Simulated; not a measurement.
# Phonon-limited resistivity of NiTe2 (P-3m1)

Wanted: the electron–phonon coupling λ, α²F(ω) and the phonon-limited resistivity of NiTe2 (P-3m1), on meshes from cheap to dear.

Method: DFT PBEsol, scalar-relativistic, plane waves, PAW; PAW set soft_1.

**What experiment says.**

For NiTe2 (single crystal grown from Te solution), “Topological Type-II Dirac Fermions Approaching the Fermi Level in a Transition Metal Dichalcogenide NiTe2” (2018, arxiv:1808.07610) gives, by low-temperature heat capacity: Sommerfeld coefficient γ (electronic specific heat coefficient) 5.71 mJ/(mol K²).

## 1. The structure

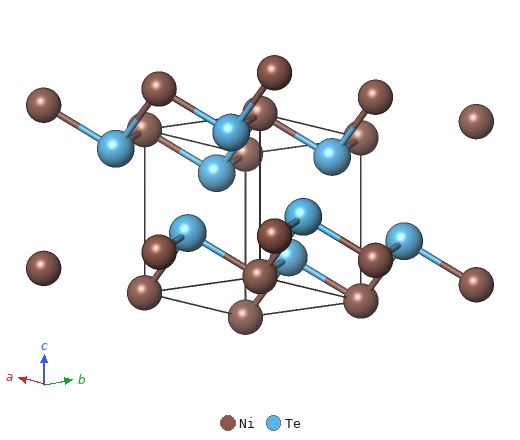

The cell as given, from a free direction (nickel brown, tellurium blue). 2×2×1 cells are drawn. Bonds to atoms that aren't drawn are left out. Some periodic images of atoms are drawn too.

## 2. Relaxation

Lattice constant and positions set the bands and the force constants, so the cell is relaxed first.

Input file input.yaml:

```yaml
crystal:
  lattice:
    - [3.861, 0.0, 0.0]
    - [-1.9305, 3.343724084, 0.0]
    - [0.0, 0.0, 5.297]
  atoms:
    - { symbol: Ni, position: [0.0, 0.0, 0.0] }
    - { symbol: Te, position: [0.3333333333, 0.6666666667, 0.25] }
    - { symbol: Te, position: [0.6666666667, 0.3333333333, 0.75] }
kpoints:
  mp_grid: { grid: [9, 9, 6] }
hamiltonian:
  xc: pbesol
  pseudopotentials: { kind: paw, paw: { folder: soft_1 }, xc_functional: pbe }
scf:
  occupations: { method: gaussian, width: 0.1 }
output:
  forces: true
  stress: true
  eigenvalues: true
relax:
  adjacent_minimum: "off"
  f_tol: 0.005
  max_steps: 80
  cell: { stress_tol: 0.05 }
```

Run with:

```
$ dft run input.yaml --threads 16 --pin off --max-ram 92160MiB --backend cuda --events-out ev --progress --plain --runs-dir out --max-vram 78GiB
```

Numbers of over 12 decimals in the logs are rounded to 6 here.

Log:

```text
Engine: dft, aarch64-unknown-linux-gnu
Pseudopotentials: kind: paw
Pseudopotential: Ni, paw, valence charge 18, recommended cutoff 420 eV (normal), soft_1/Ni.paw
Pseudopotential: Te, paw, valence charge 16, recommended cutoff 420 eV (normal), soft_1/Te.paw
Functional definition: PBEsol
  exchange = pbesol_x
  correlation = pbesol_c
[...]
Crystal: 3 atoms, lattice volume = 68.385 Å³
Basis set: ecut = 420 eV, 1325 PW (Γ), exchange–correlation on 54×54×72 points (8 copies of the dense FFT grid, shifted against one another)
Bands: 30, of which v1, the nominal top of the filled ones, is band 25 counted from 1 (24 counted from 0)
Symmetry: 12 space group operations
Space group: P-3m1 (ITA 164), of the structure as read, at distance tolerance 4.1e-5 Å
k-points: 62 of 486
Non-local potential: Ni, projectors of the file, l = 0: 3, l = 1: 2, l = 2: 3, l = 3: 1
Non-local potential: Te, projectors of the file, l = 0: 2, l = 1: 2, l = 2: 2, l = 3: 1
PAW form: soft (Blöchl's): semilocal exchange-correlation on the pseudo side does not see the compensation charge
PAW frozen core: Ni, regenerated for the run's functional, and the local potential with it (the file was generated under x = pbe(κ = 0.804, μ = 0.219515), c = pbe(β = 0.066725))
PAW frozen core: Te, regenerated for the run's functional, and the local potential with it (the file was generated under x = pbe(κ = 0.804, μ = 0.219515), c = pbe(β = 0.066725))
PAW one-centre angular grid: Ni, 590 points (default); XC on 64 Gauss nodes
PAW one-centre angular grid: Te, 590 points (default); XC on 64 Gauss nodes
Initial density: superposition of atomic densities (chi_scale 0.1, normalization cell, long waves kept (reshape's long-wave potential 0.01 eV rms))
Initial wavefunctions: pseudopotential atomic-orbital guess
[...]
Functional: x = pbesol(κ = 0.804, μ = 0.123457), c = pbesol(β = 0.046)
SCF iter   1: F=—  HF=-19612.868789 eV  |F-HF|=—  |Δ(HF+E_count)|=         —  Δρ=1.90e-1  dr2=2.61e1  ethr=3.10e-3  ⟨swp⟩=7.7  Hψ=8789  notcnv=0
preconditioner: auto → Kerker (q_TF=auto, 2.590 Å⁻¹)  [metal: Δε(μ)=0.039 eV  Ē_g=9.389 eV  σ=0.100 eV  W_gap=0.21  n_scr=22 (ndim 8)  ℏωp=21.1 eV  f_vac=0.004  D(μ)=1.40/eV (n_scr^D=8)]
SCF iter   2: F=—  HF=-19612.985218 eV  |F-HF|=—  |Δ(HF+E_count)|=   1.16e-1  Δρ=3.07e-1  dr2=3.72e1  ethr=3.10e-3  ⟨swp⟩=4.0  Hψ=5157  notcnv=0
[...]
SCF iter  12: F=-19608.933152 eV  HF=-19608.933152 eV  |F-HF|=5.03e-8  |Δ(HF+E_count)|=   4.03e-8  Δρ=1.04e-5  dr2=8.83e-8  ethr=2.00e-10  ⟨swp⟩=5.9  Hψ=10906  notcnv=0
SCF 1 converged in 12 iterations: F = -19608.933152 eV  dr2 = 8.83e-8
  greatest PAW one-centre occupation: 1.001 electrons in one spin orbital (limit 2), on the Ni atom at site 0 (counted from 0), in its partial waves of l = 1
relax step   1: F+E_penalty+E_count = -19608.93315230 eV  Δ(F+E_penalty+E_count) = +0.000e0 eV  max|allowed force component| = 2.693e-1 eV/Å  Δτ_max = 0.0000 Å  P = -3.230 GPa  Ω = 68.385 Å³  (12 SCF iters, dr2 threshold 1.00e-7 eV, accepted)
[...]
Crystal: 3 atoms, lattice volume = 62.798 Å³
Basis set: ecut = 420 eV, 1241 PW (Γ), exchange–correlation on 54×54×72 points (8 copies of the dense FFT grid, shifted against one another)
[...]
iter 1 solved again at ethr=5.17e-4 eV; its pass at ethr=3.10e-3 eV (dr2=2.59e-1 eV) is discarded
SCF iter   1: F=—  HF=-19608.969111 eV  |F-HF|=—  |Δ(HF+E_count)|=         —  Δρ=1.83e-2  dr2=2.60e-1  ethr=5.17e-4  ⟨swp⟩=1.0  Hψ=11804  notcnv=0
preconditioner: auto → Kerker (q_TF=auto, 2.627 Å⁻¹)  [metal: Δε(μ)=0.040 eV  Ē_g=8.613 eV  σ=0.100 eV  W_gap=0.22  n_scr=22 (ndim 8)  ℏωp=22.0 eV  f_vac=0.003  D(μ)=1.47/eV (n_scr^D=8)]
SCF iter   2: F=—  HF=-19608.952087 eV  |F-HF|=—  |Δ(HF+E_count)|=   1.70e-2  Δρ=7.03e-3  dr2=6.65e-2  ethr=5.17e-4  ⟨swp⟩=2.0  Hψ=2059  notcnv=0
[...]
SCF iter   8: F=-19608.942730 eV  HF=-19608.942730 eV  |F-HF|=2.02e-8  |Δ(HF+E_count)|=   3.37e-7  Δρ=7.97e-6  dr2=7.45e-8  ethr=6.00e-10  ⟨swp⟩=5.8  Hψ=12384  notcnv=0
SCF 2 converged in 8 iterations: F = -19608.942730 eV  dr2 = 7.45e-8
relax step   2: F+E_penalty+E_count = -19608.94272993 eV  Δ(F+E_penalty+E_count) = -9.578e-3 eV  max|allowed force component| = 3.798e-2 eV/Å  Δτ_max = 0.0387 Å  P = +3.022 GPa  Ω = 62.798 Å³  energy of the carried Pulay correction = +1.695e-3 eV  (8 SCF iters, dr2 threshold 3.00e-7 eV, accepted)
[...]
SCF 3 converged in 7 iterations: F = -19608.962337 eV  dr2 = 5.79e-8
relax step   3: F+E_penalty+E_count = -19608.96233671 eV  Δ(F+E_penalty+E_count) = -1.961e-2 eV  max|allowed force component| = 1.411e-1 eV/Å  Δτ_max = 0.0533 Å  P = -0.061 GPa  Ω = 66.010 Å³  energy of the carried Pulay correction = +7.033e-4 eV  (7 SCF iters, dr2 threshold 3.00e-7 eV, accepted)
[...]
relax step   4: F+E_penalty+E_count = -19608.96546091 eV  Δ(F+E_penalty+E_count) = -3.124e-3 eV  max|allowed force component| = 3.550e-2 eV/Å  Δτ_max = 0.0175 Å  P = +0.015 GPa  Ω = 65.511 Å³  energy of the carried Pulay correction = +8.542e-4 eV  (6 SCF iters, dr2 threshold 3.00e-7 eV, accepted)
[...]
relax step   5: F+E_penalty+E_count = -19608.96564980 eV  Δ(F+E_penalty+E_count) = -1.889e-4 eV  max|allowed force component| = 2.787e-3 eV/Å  Δτ_max = 0.0050 Å  P = -0.029 GPa  Ω = 65.427 Å³  energy of the carried Pulay correction = +8.797e-4 eV  (6 SCF iters, dr2 threshold 7.88e-8 eV, accepted)
[...]
SCF iter   5: F=—  HF=-19608.964765 eV  |F-HF|=—  |Δ(HF+E_count)|=   2.22e-9  Δρ=1.24e-6  dr2=1.20e-9  ethr=5.44e-12  ⟨swp⟩=2.0  Hψ=3401  notcnv=0
SCF iter   6: F=—  HF=-19608.964765 eV  |F-HF|=—  |Δ(HF+E_count)|=  4.73e-11  Δρ=2.75e-7  dr2=1.28e-10  ethr=2.39e-12  ⟨swp⟩=1.1  Hψ=1864  notcnv=0
SCF iter   7: F=-19608.964765 eV  HF=-19608.964765 eV  |F-HF|=3.64e-12  |Δ(HF+E_count)|=  3.64e-12  Δρ=1.31e-7  dr2=2.14e-11  ethr=1.00e-12  ⟨swp⟩=6.9  Hψ=10045  notcnv=0
SCF 6 converged in 7 iterations: F = -19608.964765 eV  dr2 = 2.14e-11
relax step   6: F+E_penalty+E_count = -19608.96476541 eV  Δ(F+E_penalty+E_count) = +8.844e-4 eV  max|allowed force component| = 2.632e-3 eV/Å  Δτ_max = 0.0000 Å  P = -0.027 GPa  Ω = 65.427 Å³  stress off target by 4.34e-2 GPa  SCF on the basis re-selected at this cell (its energy is not comparable with the rows above)  (7 SCF iters)
basis re-selected at this cell: Δ(F+E_penalty+E_count) = +8.844e-4 eV, ΔP = +0.002 GPa vs the last step (what re-selecting the basis moved, of the pressure what is left beyond the Pulay correction that the steps carried, after the strain that the cell walked since its last selection, with what the two solves' SCF thresholds leave and, on support functions, any second-order correction that the steps lacked; it is no m [...]
SCF converged after 7 iterations
Free energy (F): -19608.964765 eV
Harris-Foulkes:  -19608.964765 eV  (|F-HF|=3.64e-12)
Internal energy: -19608.955967 eV  (E = F + TS)
E sigma→0 (E₀):  -19608.960366 eV
Entropy (-TS):   -0.008798 eV (-2.933 meV/atom)
Fermi energy:    12.918161 eV
--- Per-component energies (eV) ---
  E_band       = -789.405396
  E_kinetic    = 688.941777
  E_local      = -6879.518748  (includes V_loc(G=0)·N_el)
  E_nonlocal   = 20.422070
  E_hartree    = 3560.601654
  E_xc         = -357.211289
  E_vxc        = -351.809545  (∫ρ·V_xc dr)
  E_paw        = -10808.830393  (= ΣΔE_a)
  E_vpaw       = -1388.645332  (= ΣTr[D̂ρ^β])
  E_aug_tail   = 0.001087  (compensation charges beyond the density's cutoff)
  E_ewald      = -5834.309037
  E_core_change = 0.946912  (= ΣΔE_core)
  E_smearing   = -0.008798  (= −TS)
  E_closure    = 0.000000  (closes the sum)
  Σ components = -19608.964765   (vs F -19608.964765, Δ=0.00e0)
--- Forces (eV/Å), atoms counted from 1 ---
  atom   1  Ni    -0.00000000     0.00000000     0.00000000
  atom   2  Te    -0.00000000    -0.00000000    -0.00263189
  atom   3  Te     0.00000000     0.00000000     0.00263189
  max |Σ_I F_I| component: 9.25e-18 eV/Å
--- Stress (GPa, compression-positive) ---
       -0.018612      -0.000000      -0.000000
       -0.000000      -0.018612       0.000000
       -0.000000       0.000000      -0.043389
  P = ⅓ Tr σ = -0.0269 GPa (-0.269 kbar)
--- Band table (eV; the first three rows and the last of 62) ---
  k-point 0: bands = [... 21 lower, 11.1726, 13.1431, 13.1431, 13.7565, 13.7565, 15.4405, 16.2260, 18.3853, ... 1 higher]
  k-point 1: bands = [... 21 lower, 11.1772, 12.9212, 12.9212, 14.0252, 14.0252, 14.7158, 16.4164, 18.6335, ... 1 higher]
  k-point 2: bands = [... 21 lower, 11.1811, 12.6392, 12.6392, 13.2454, 14.4176, 14.4176, 16.9678, 18.3948, ... 1 higher]
  k-point 61: bands = [... 21 lower, 10.3077, 10.8097, 11.0887, 11.0887, 15.2473, 15.2473, 19.9861, 19.9861, ... 1 higher]
--- Relaxed structure (5 steps of the walk, 5 accepted, 1 SCFs on fresh bases) ---
  F+E_penalty+E_count = -19608.96476541 eV   max|allowed force component| = 2.632e-3 eV/Å   (the final SCF, on the basis selected at the relaxed cell)
  cell:  # Å, volume = 65.4272 Å³
    - [3.836792, 0, -1.8516588362667663e-17]
    - [-1.918396, 3.322759, 9.258294181333832e-18]
    - [-2.5403358859679467e-17, 0, 5.132054]
  atoms:
    - { symbol: Ni, position: [0, 0, 0.0] }
    - { symbol: Te, position: [0.333333, 0.666667, 0.251513] }
    - { symbol: Te, position: [0.666667, 0.333333, 0.748487] }
```

Wall time 4.4 s (1 × NVIDIA GB200 with 16 threads of Arm Neoverse V2, shared host); peak memory 1.2 GiB; 11 s of CPU time.

This run has no spin polarisation, although Ni can carry a moment.

Relaxation path:

```csv
step,energy less that of the first step (eV),largest force component (eV/Å),pressure (GPa),volume (Å³)
1,0.0000,0.2693,-3.23,68.38
2,-0.0096,0.0380,3.02,62.80
3,-0.0292,0.1411,-0.06,66.01
4,-0.0323,0.0355,0.02,65.51
5,-0.0325,0.0028,-0.03,65.43
6*,-0.0316,0.0026,-0.03,65.43
```

Relaxation steps marked * repeat the geometry before them on a plane-wave basis chosen anew for their cell, so energy and pressure can jump there.

The run keeps the 12 symmetry operations that it works with, so distortions that break them were not tested.

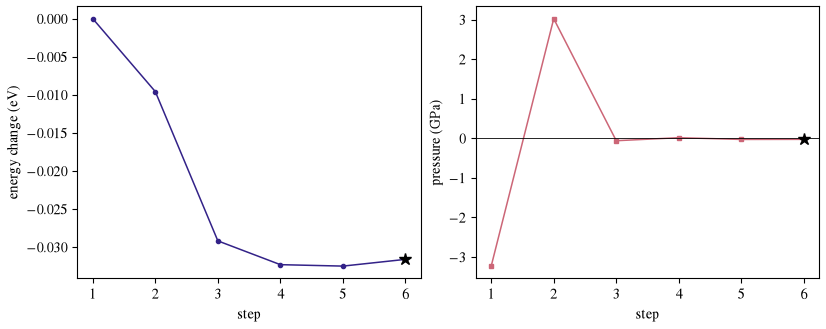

Energy and pressure along the relaxation. Stars mark steps on a basis chosen anew.

```csv
"conventional cell, symmetrised",before,after,change
a (Å),3.861,3.837,-0.6 %
b (Å),3.861,3.837,-0.6 %
c (Å),5.297,5.132,-3.1 %
volume (Å³/atom),22.79,21.81,-4.3 %
```

Final coordinates:

```xyz
3
Lattice="3.8368 0.0000 0.0000 -1.9184 3.3228 0.0000 0.0000 0.0000 5.1321" Properties=species:S:1:pos:R:3 pbc="T T T"
Ni    0.0000    0.0000    0.0000
Te    0.0000    2.2152    1.2908
Te    1.9184    1.1076    3.8413
```

This step gave:

* pressure: -0.02687 GPa
* volume per atom: 21.81 Å³/atom
* metallic on mesh: yes
* gap on the k-mesh: 0 eV

The largest force is now 0.0026 eV/Å and the largest stress component 0.043 GPa.

## 3. Tight relaxation

Residual forces and stress shift phonon frequencies, so the cell is relaxed again, with tight thresholds and the mesh and smearing of this input.

input.yaml, the sections that differ from step 2:

```yaml
crystal:
  lattice:
    - [3.8367918995, 0.0, 0.0]
    - [-1.9183959497, 3.322759254, 0.0]
    - [0.0, 0.0, 5.1320537128]
  atoms:
    - { symbol: Ni, position: [0.0, 0.0, 0.0] }
    - { symbol: Te, position: [0.3333333333, 0.6666666667, 0.2515128741] }
    - { symbol: Te, position: [0.6666666667, 0.3333333333, 0.7484871259] }
scf:
  occupations: { method: methfessel_paxton, width: 0.2 }
relax:
  adjacent_minimum: "off"
  f_tol: 0.001
  max_steps: 60
  cell: { stress_tol: 0.01 }
# kpoints, hamiltonian, output: as in step 2
```

Log:

```text
[the first part of the log is left out]
  E_paw        = -10808.826165  (= ΣΔE_a)
  E_vpaw       = -1388.639011  (= ΣTr[D̂ρ^β])
  E_aug_tail   = 0.001086  (compensation charges beyond the density's cutoff)
  E_ewald      = -5833.718499
  E_core_change = 0.946912  (= ΣΔE_core)
  E_smearing   = 0.000209  (= −TS)
  E_closure    = 0.000000  (closes the sum)
  Σ components = -19608.960487   (vs F -19608.960487, Δ=0.00e0)
--- Forces (eV/Å), atoms counted from 1 ---
  atom   1  Ni     0.00000000     0.00000000     0.00000000
[...]
-0.000000       0.001249       0.000000
        0.000000       0.000000      -0.001459
  P = ⅓ Tr σ = 0.0003 GPa (0.003 kbar)
--- Band table (eV; the first three rows and the last of 62) ---
[...]
--- Relaxed structure (5 steps of the walk, 5 accepted, 1 SCFs on fresh bases) ---
[...]
cell:  # Å, volume = 65.4186 Å³
    - [3.835884, -2.8860654489614283e-11, 0]
    - [-1.917942, 3.321973, 0]
    - [0, 0, 5.133806]
  atoms:
    - { symbol: Ni, position: [0, 0, 0] }
    - { symbol: Te, position: [0.333333, 0.666667, 0.251437] }
    - { symbol: Te, position: [0.666667, 0.333333, 0.748563] }
```

Wall time 4.2 s (1 × NVIDIA GB200 with 16 threads); peak memory 1.1 GiB; 11 s of CPU time.

Little changed from the start: no atom moved by 0.005 Å and no cell edge by 0.1 %.

This step gave:

* pressure: 3.47e-4 GPa

The largest force is now 4.5e-5 eV/Å and the largest stress component 0.0015 GPa, small enough for phonons.

(Continued in part 2 of 3.)

[Logs are printed without paths, hosts, clocks, repeated set-up lines and the standing remarks that a program may print on its own settings, such as how far it seeks lower states.]

[Hosts, paths, dates, database ids (printed as entryN), source tags and the programs' standing remarks are cut or masked in the printed files.]
